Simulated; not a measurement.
## Tc of Te2Pt (P-3m1) from its phonons

Wanted: λ, ω_log and Tc of Te2Pt (P-3m1). The cell shown first is the database's, unrelaxed.

Main program and level: unnamed code; DFT PBE, scalar-relativistic, plane waves, PAW, in the first sound run; inputs show where later runs differ.

The database entry behind the starting cell differs from later determinations by our own check (about 0.4 % short, ideal inner coordinate), so it need not match the best structure at ambient conditions.

### 1. Starting point

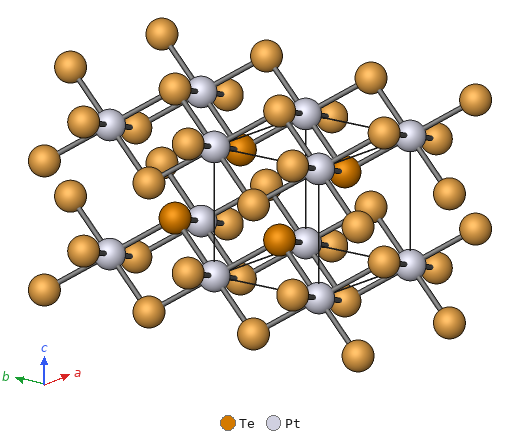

Start, viewed from a free direction; tellurium orange, platinum light grey. 1×2×1 cells are drawn. Some periodic images of atoms are drawn too.

### 2. Electron–phonon run: the database cell, unrelaxed

The run that gives the couplings also evaluates McMillan's and Allen and Dynes's formulas and, where asked, the Eliashberg equations, over a range of μ*.

The input, input.yaml:

```yaml
crystal:
  lattice:
    - [4.01, 0.0, 0.0]
    - [-2.005, 3.4727618692, 0.0]
    - [0.0, 0.0, 5.201]
  atoms:
    - { symbol: Te, position: [0.3333333333, 0.6666666667, 0.25] }
    - { symbol: Te, position: [0.6666666667, 0.3333333333, 0.75] }
    - { symbol: Pt, position: [0.0, 0.0, 0.0] }
kpoints:
  mp_grid: { grid: [6, 6, 4] }
hamiltonian:
  xc: pbe
scf:
  occupations: { method: methfessel_paxton, width: 0.2 }
output:
  eigenvalues: true
phonons:
  method: dfpt
  qmesh: [3, 3, 2]
  temperatures: { t_max: 1000, t_step: 50 }
  qpath:
    path:
      - [[0.0, 0.0, 0.0], [0.5, 0.0, 0.0], [0.33333333, 0.33333333, 0.0], [0.0, 0.0, 0.0], [0.0, 0.0, 0.5], [0.5, 0.0, 0.5], [0.33333333, 0.33333333, 0.5], [0.0, 0.0, 0.5]]
      - [[0.5, 0.0, 0.5], [0.5, 0.0, 0.0]]
      - [[0.33333333, 0.33333333, 0.5], [0.33333333, 0.33333333, 0.0]]
    npoints: 10
  electrical_resistivity:
    mesh: [12, 12, 8]
    temperatures: [20.0, 50.0, 80.0, 100.0, 150.0, 200.0, 273.0, 300.0, 400.0, 500.0, 600.0, 800.0]
  superconductivity: { mesh: [12, 12, 8], eliashberg_equations: false }
```

Command:

```console
$ dft run input.yaml --threads 8 --pin off --max-ram 16384MiB --backend cpu --events-out ev --progress --plain --runs-dir out
```

Numbers of over 12 decimals in the logs are rounded to 6 here.

Log:

```text
Warning: phonons: the dynamical matrix that this run interpolates holds no multipole term above the dipole-dipole one, and a site of this crystal is no centre of inversion, so its interpolated transverse optical and acoustic branches and sound speeds can stay off near Gamma, and the density of states and the thermodynamics with them. What a run solves at a wave vector of phonons.qpoints, Gamma apart, where the deck admits one, is free of this, and under fd what a larger phonons.supercell samples
Engine: dft, aarch64-unknown-linux-gnu
Pseudopotentials: kind: paw
Pseudopotential: Te, paw, valence charge 16, recommended cutoff 420 eV (normal), Te.paw
Pseudopotential: Pt, paw, valence charge 18, recommended cutoff 420 eV (normal), Pt.paw
Functional definition: PBE
  parameter kappa = 0.804
  parameter beta = 0.066725
  exchange = pbe_x(kappa = kappa, mu = beta*pi^2/3)
  correlation = pbe_c(beta = beta)
Crystal: 3 atoms, lattice volume = 72.428 Å³
Basis set: ecut = 420 eV, 1409 PW (Γ), exchange–correlation on 54×54×72 points (8 copies of the dense FFT grid, shifted against one another)
Bands: 30, of which v1, the nominal top of the filled ones, is band 25 counted from 1 (24 counted from 0)
Symmetry: 12 space group operations
k-points: 24 of 144
Non-local potential: Te, projectors of the file, l = 0: 2, l = 1: 2, l = 2: 2, l = 3: 2
Non-local potential: Pt, projectors of the file, l = 0: 3, l = 1: 2, l = 2: 2, l = 3: 1
PAW form: soft (Blöchl's): semilocal exchange-correlation on the pseudo side does not see the compensation charge
PAW one-centre angular grid: Te, 590 points (default); XC on 64 Gauss nodes
PAW one-centre angular grid: Pt, 590 points (default); XC on 64 Gauss nodes
Initial density: superposition of atomic densities (neutral atoms: chi_scale 0, normalization atom), corrected by the library's trained network
Initial wavefunctions: pseudopotential atomic-orbital guess
Functional: x = pbe(κ = 0.804, μ = 0.219515), c = pbe(β = 0.066725)
SCF iter   1: F=—  HF=-26483.947702 eV  |F-HF|=—  |Δ(HF+E_count)|=         —  Δρ=2.80e-3  dr2=5.45e-3  ethr=1.77e-3  ⟨swp⟩=5.8  Hψ=2961  notcnv=0
preconditioner: auto → LDOS  [metal: Δε(μ)=0.084 eV  Ē_g=9.204 eV  σ=0.200 eV  W_gap=0.34  n_scr=22 (ndim 8)  ℏωp=20.5 eV  f_vac=0.015  D(μ)=0.85/eV (n_scr^D=2)  β→1.0]
SCF iter   2: F=—  HF=-26483.948924 eV  |F-HF|=—  |Δ(HF+E_count)|=   1.22e-3  S|Δr|=    0.00e0  Δρ=2.25e-3  dr2=4.96e-3  ethr=1.09e-5  ⟨swp⟩=2.0  Hψ=1489  notcnv=0
SCF iter   3: F=—  HF=-26483.947541 eV  |F-HF|=—  |Δ(HF+E_count)|=   1.38e-3  S|Δr|=    0.00e0  Δρ=2.98e-4  dr2=5.42e-5  ethr=9.92e-6  ⟨swp⟩=2.2  Hψ=1198  notcnv=0
SCF iter   4: F=—  HF=-26483.947557 eV  |F-HF|=—  |Δ(HF+E_count)|=   1.66e-5  S|Δr|=    0.00e0  Δρ=6.92e-5  dr2=5.54e-6  ethr=1.08e-7  ⟨swp⟩=2.0  Hψ=1226  notcnv=0
SCF iter   5: F=—  HF=-26483.947556 eV  |F-HF|=—  |Δ(HF+E_count)|=   1.34e-6  S|Δr|=    0.00e0  Δρ=2.03e-5  dr2=2.27e-7  ethr=1.11e-8  ⟨swp⟩=2.0  Hψ=1215  notcnv=0
SCF iter   6: F=—  HF=-26483.947563 eV  |F-HF|=—  |Δ(HF+E_count)|=   6.85e-6  S|Δr|=    0.00e0  Δρ=5.47e-6  dr2=1.37e-8  ethr=4.53e-10  ⟨swp⟩=3.0  Hψ=1343  notcnv=0
SCF iter   7: F=—  HF=-26483.947563 eV  |F-HF|=—  |Δ(HF+E_count)|=   2.20e-8  S|Δr|=    0.00e0  Δρ=1.24e-6  dr2=6.74e-10  ethr=2.74e-11  ⟨swp⟩=3.0  Hψ=1358  notcnv=0
SCF iter   8: F=—  HF=-26483.947563 eV  |F-HF|=—  |Δ(HF+E_count)|=   1.43e-9  S|Δr|=    0.00e0  Δρ=2.50e-7  dr2=2.45e-11  ethr=1.35e-12  ⟨swp⟩=2.0  Hψ=1220  notcnv=0
SCF iter   9: F=-26483.947563 eV  HF=-26483.947563 eV  |F-HF|=0.00e0  |Δ(HF+E_count)|=  6.55e-11  S|Δr|=    0.00e0  Δρ=4.45e-8  dr2=1.04e-12  ethr=1.00e-12  ⟨swp⟩=8.0  Hψ=3583  notcnv=0
SCF 1 converged in 9 iterations: F = -26483.947563 eV  dr2 = 1.04e-12
  greatest PAW one-centre occupation: 1.000 electrons in one spin orbital (limit 2), on the Pt atom at site 2 (counted from 0), in its partial waves of l = 0
Initial density: read from a saved state, or passed on in memory by an earlier SCF of this step, an earlier step, the calling program or the single point that the run made first
iter 1 solved again at ethr=1.09e-7 eV; its pass at ethr=3.10e-3 eV (dr2=5.47e-5 eV) is discarded
[...]
eigensolver tolerance schedule: the retry pair's looser diagonalisation over-reported the residual by 243106.06 of it (diagonalisation noise at an unbounded share of the residual, at the tolerance the schedule requests for it); recorded, not acted on — ethr = c·dr2/N_el stays at c = 1.0e-1
preconditioner: auto → LDOS  [metal: Δε(μ)=0.095 eV  Ē_g=9.206 eV  σ=0.200 eV  W_gap=0.39  n_scr=22 (ndim 8)  ℏωp=20.5 eV  f_vac=0.014  D(μ)=0.88/eV (n_scr^D=2)  β→1.0]
[...]
SCF iter   5: F=-26483.947563 eV  HF=-26483.947563 eV  |F-HF|=2.18e-11  |Δ(HF+E_count)|=  1.46e-11  S|Δr|=    0.00e0  Δρ=6.87e-8  dr2=4.36e-12  ethr=1.00e-12  ⟨swp⟩=3.2  Hψ=2234  notcnv=0
SCF 2 converged in 5 iterations: F = -26483.947563 eV  dr2 = 4.36e-12
phonons: the bands overlap, so this run is a metal and interpolates without the dipole-dipole term. If the crystal is really an insulator or semiconductor, its LO-TO splitting is missing
NSCF: frozen V_eff on 24 k-points
NSCF: frozen V_eff on 47 k-points
DFPT response loops at q = (0, 0, 0) (fractional): preconditioner auto → Kerker (q_TF=auto, 2.565 Å⁻¹) (partly filled bands, converged f_vac=0.014); β = 1.00, the filter's whole step (`scf.mixing.beta` (0.50) is not read by the response loops under this deck's `scf.mixing.preconditioner`; to damp them name `kerker` or `kerker_dos`, under which they read `scf.mixing.beta`, and type it under 1.00, their step now; both keys bind the ground state too); Broyden in place of MSR1
NSCF: frozen V_eff on 94 k-points
DFPT response loops at q = (0, 0, -0.5) (fractional): mixed as the last ones told, above
NSCF: frozen V_eff on 168 k-points
DFPT response loops at q = (0, 0.333333, 0) (fractional): mixed as the last ones told, above
NSCF: frozen V_eff on 168 k-points
DFPT response loops at q = (0, 0.333333, -0.5) (fractional): mixed as the last ones told, above
NSCF: frozen V_eff on 156 k-points
DFPT response loops at q = (0.333333, 0.333333, 0) (fractional): mixed as the last ones told, above
NSCF: frozen V_eff on 156 k-points
DFPT response loops at q = (0.333333, 0.333333, -0.5) (fractional): mixed as the last ones told, above
SCF iter   1: F=—  HF=-26483.947702 eV  |F-HF|=—  |Δ(HF+E_count)|=         —  Δρ=2.80e-3  dr2=5.45e-3  ethr=1.77e-3  ⟨swp⟩=5.8  Hψ=2961  notcnv=0
SCF iter   2: F=—  HF=-26483.948924 eV  |F-HF|=—  |Δ(HF+E_count)|=   1.22e-3  S|Δr|=    0.00e0  Δρ=2.25e-3  dr2=4.96e-3  ethr=1.09e-5  ⟨swp⟩=2.0  Hψ=1489  notcnv=0
[...]
273.00      1.7717e1              no      1.7301e1      1.7301e1      1.8548e1        1.8317e1          1.7363e1
    300.00      1.9534e1              no      1.9065e1      1.9065e1      2.0474e1        2.0236e1          1.9145e1
    400.00      2.6135e1              no      2.5447e1      2.5447e1      2.7513e1        2.7299e1          2.5622e1
    500.00      3.2561e1              no      3.1616e1      3.1616e1      3.4451e1        3.4313e1          3.1939e1
    600.00      3.8799e1              no      3.7554e1      3.7554e1      4.1290e1        4.1270e1          3.8080e1
    800.00      5.0605e1              no      4.8619e1      4.8619e1      5.4577e1        5.4915e1          4.9741e1
  mean free path at 20 K (of a tensor a third of its trace): 1743 nm by what each carries, 1368 by the Fermi surface alone
  Hall coefficient in a weak field at 20 K (a third of the trace): -9.217e-10 m³/C (how far it moves between the two finest meshes is not known); by each state's relaxation time: -1.018e-9 m³/C; by a constant relaxation time: -6.622e-10 m³/C
  mean free path at 50 K (of a tensor a third of its trace): 146 nm by what each carries, 123 by the Fermi surface alone
  Hall coefficient in a weak field at 50 K (a third of the trace): -6.892e-10 m³/C (how far it moves between the two finest meshes is not known); by each state's relaxation time: -7.195e-10 m³/C; by a constant relaxation time: -6.584e-10 m³/C
  mean free path at 80 K (of a tensor a third of its trace): 57.7 nm by what each carries, 50.2 by the Fermi surface alone
  Hall coefficient in a weak field at 80 K (a third of the trace): -6.276e-10 m³/C (how far it moves between the two finest meshes is not known); by each state's relaxation time: -6.492e-10 m³/C; by a constant relaxation time: -6.560e-10 m³/C
  mean free path at 100 K (of a tensor a third of its trace): 40.2 nm by what each carries, 35.4 by the Fermi surface alone
  Hall coefficient in a weak field at 100 K (a third of the trace): -6.106e-10 m³/C (how far it moves between the two finest meshes is not known); by each state's relaxation time: -6.315e-10 m³/C; by a constant relaxation time: -6.545e-10 m³/C
  mean free path at 150 K (of a tensor a third of its trace): 23.3 nm by what each carries, 20.7 by the Fermi surface alone
  Hall coefficient in a weak field at 150 K (a third of the trace): -5.928e-10 m³/C (how far it moves between the two finest meshes is not known); by each state's relaxation time: -6.138e-10 m³/C; by a constant relaxation time: -6.511e-10 m³/C
  mean free path at 200 K (of a tensor a third of its trace): 16.8 nm by what each carries, 14.9 by the Fermi surface alone
  Hall coefficient in a weak field at 200 K (a third of the trace): -5.856e-10 m³/C (how far it moves between the two finest meshes is not known); by each state's relaxation time: -6.074e-10 m³/C; by a constant relaxation time: -6.473e-10 m³/C
  mean free path at 273 K (of a tensor a third of its trace): 12.1 nm by what each carries, 10.6 by the Fermi surface alone
  Hall coefficient in a weak field at 273 K (a third of the trace): -5.769e-10 m³/C (how far it moves between the two finest meshes is not known); by each state's relaxation time: -5.999e-10 m³/C; by a constant relaxation time: -6.400e-10 m³/C
  mean free path at 300 K (of a tensor a third of its trace): 11.0 nm by what each carries, 9.66 by the Fermi surface alone
  Hall coefficient in a weak field at 300 K (a third of the trace): -5.730e-10 m³/C (how far it moves between the two finest meshes is not known); by each state's relaxation time: -5.965e-10 m³/C; by a constant relaxation time: -6.366e-10 m³/C
  mean free path at 400 K (of a tensor a third of its trace): 8.37 nm by what each carries, 7.22 by the Fermi surface alone
  Hall coefficient in a weak field at 400 K (a third of the trace): -5.534e-10 m³/C (how far it moves between the two finest meshes is not known); by each state's relaxation time: -5.788e-10 m³/C; by a constant relaxation time: -6.209e-10 m³/C
  mean free path at 500 K (of a tensor a third of its trace): 6.83 nm by what each carries, 5.80 by the Fermi surface alone
  Hall coefficient in a weak field at 500 K (a third of the trace): -5.252e-10 m³/C (how far it moves between the two finest meshes is not known); by each state's relaxation time: -5.525e-10 m³/C; by a constant relaxation time: -6.005e-10 m³/C
  mean free path at 600 K (of a tensor a third of its trace): 5.84 nm by what each carries, 4.87 by the Fermi surface alone
  Hall coefficient in a weak field at 600 K (a third of the trace): -4.898e-10 m³/C (how far it moves between the two finest meshes is not known); by each state's relaxation time: -5.192e-10 m³/C; by a constant relaxation time: -5.768e-10 m³/C
  mean free path at 800 K (of a tensor a third of its trace): 4.67 nm by what each carries, 3.73 by the Fermi surface alone
  Hall coefficient in a weak field at 800 K (a third of the trace): -4.071e-10 m³/C (how far it moves between the two finest meshes is not known); by each state's relaxation time: -4.410e-10 m³/C; by a constant relaxation time: -5.233e-10 m³/C
  the resistivity times a path that all electrons share, by the Fermi surface of the deck's mesh alone (a third of the trace): 1.885e-15 Ω·m²
  not converged in the mesh (λ; λ_tr; the resistivity at 20 K by 34.55 %; the resistivity at 50 K by 40.60 %; the resistivity at 80 K by 42.77 %; the resistivity at 100 K by 43.15 %; the resistivity at 150 K by 43.37 %; the resistivity at 200 K by 43.29 %; the resistivity at 273 K by 43.06 %; the resistivity at 300 K by 42.97 %; the resistivity at 400 K by 42.59 %; the resistivity at 500 K by 42.19 %; the resistivity [...]
  vibrations of 18 cells: unjudged by the run; compare a larger repeat
  the changes of the potential over all sites missed a rigid shift's by 0.00 % (the site terms' by 0.02 %)
  at the force constants' own smearing the fine mesh and the k-points of their solves give squared frequencies that differ by 22.1 % of the larger at the most, at (0, 0, -0.5)
--- Superconductivity: potentials and phonons of a 3×3×2 supercell ---
  pairing by harmonic phonons, in the closed forms alone; spin fluctuations are left out, and so is spin–orbit coupling
           mesh         λ    ħω_log (meV)  μ* declared at (meV)
        12×12×8    0.3109          11.644               14.535
          6×6×4    0.2405          11.286               14.333
  λ by the species' shares of the modes' patterns: Te 0.2094, Pt 0.1014
  transition temperature on the deck's mesh (K), isotropic and anisotropic, restricted to the Fermi surface (FSR) and over the full bandwidth (FBW), and the last with the density of states resolved in a narrower window:
        μ*   McMillan   Allen–Dynes      iso. FSR      iso. FBW    aniso. FSR    aniso. FBW  narrow window
      0.08      0.201         0.204             -             -             -             -              -
      0.10      0.092         0.093             -             -             -             -              -
      0.12      0.033         0.034             -             -             -             -              -
      0.13      0.018         0.018             -             -             -             -              -
      0.14      0.009         0.009             -             -             -             -              -
      0.16      0.001         0.001             -             -             -             -              -
      0.20      0.000         0.000             -             -             -             -              -
  not judged without the Eliashberg equations: between neighbouring meshes, the two finest first, λ moves by 22.63 %
  vibrations of 18 cells: unjudged by the run; compare a larger repeat
  the changes of the potential over all sites missed a rigid shift's by 0.00 % (the site terms' by 0.02 %)
  at the force constants' own smearing the fine mesh and the k-points of their solves give squared frequencies that differ by 22.1 % of the larger at the most, at (0, 0, -0.5)
[key lines of the parts left out:]
SCF converged after 9 iterations
Free energy (F): -26483.947563 eV
Fermi energy:    14.178943 eV
```

Run time: 5.9 min. Hardware: 8 threads of Arm Neoverse V1, shared host; peak memory 4 GiB.

The column dr2 measures how far the density is from self-consistency, as an energy; F and HF (Harris–Foulkes) agree once it is small.

Numbers from this step:

```yaml
volume_per_atom: 24.14 Å³
metallic_on_mesh: yes
gap_on_the_k_mesh: 0 eV
zero_point_energy: 0.07427 eV/cell
share_of_imaginary_modes_in_the_plain_interpolation_between_solved_wavevectors: 0
highest_frequency_solved_or_plainly_interpolated: 194.9 cm⁻¹
debye_temperature_second_moment: 264 K
resistivity_at_300_k: 19.53 μΩ cm, mean of the axes
coupling_constant_lambda: 0.3109
density_of_states_at_the_fermi_level: 0.5775 states/eV a spin and cell
log_mean_phonon_energy_omega_log: 11.64 meV
transport_coupling_constant_lambda_tr: 0.3327, 0.3327, 0.3216 (xx, yy, zz)
drude_plasma_energy: 4.44, 4.44, 4.253 eV (xx, yy, zz)
resistivity_times_mean_free_path: 18.71, 18.71, 19.14 × 10⁻¹⁶ Ω m² (xx, yy, zz)
second_moment_phonon_energy_omega: 14.54 meV
```

An empty cell: under 1 mK by a formula, or no transition down to the floor of the Eliashberg search. Transition temperatures:

| μ* | McMillan Tc (K) | Allen–Dynes Tc (K) |
| --- | --- | --- |
| 0.08 | 0.201 | 0.204 |
| 0.1 | 0.0915 | 0.0925 |
| 0.12 | 0.0333 | 0.0336 |
| 0.13 | 0.0179 | 0.018 |
| 0.14 | 0.00865 | 0.00873 |
| 0.16 | 0.00132 | 0.00133 |
| 0.2 | - | - |

(Continued in part 2 of 3.)

[Logs are printed without paths, hosts, clocks, repeated set-up lines and the standing remarks that a program may print on its own settings, such as how far it seeks lower states.]

[Hosts, paths, dates, database ids (printed as entryN), source tags and the programs' standing remarks are cut or masked in the printed files.]
